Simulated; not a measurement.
# Cs₃Bi₂Cl₉ seen along its three axes

Cs₃Bi₂Cl₉ (space group P321, No. 150), with a = 7.613 Å and c = 9.419 Å. The picture shows the structure after relaxing cell and atoms with PBEsol.

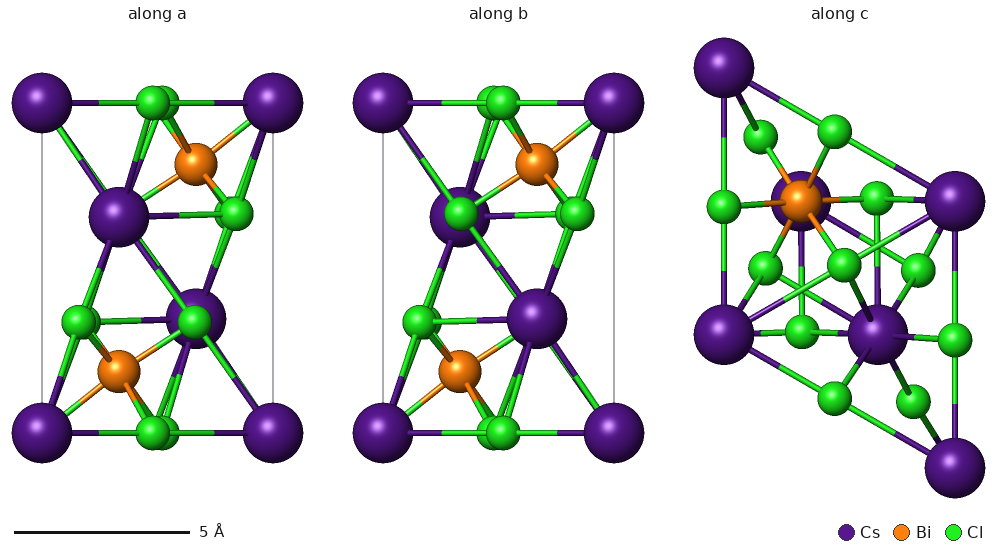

Down c the outline of the cell is a rhombus with angles of 60° and 120°, 7.61 Å on a side. The other two views show the cell's height c = 9.42 Å.

Atoms that lie behind one another merge in such a view: the 28 balls drawn show at 18 places down a, 18 places down b and 17 places down c.

The structure is taken as given: this run doesn't tell whether it is the form that the compound takes at room conditions.

The run (cell relaxation, PBEsol, Cs3Bi2Cl9, 14 atoms, k-mesh 4×4×3, cutoff 420 eV) took 42 s on 4 threads of Arm Neoverse V2, shared host.
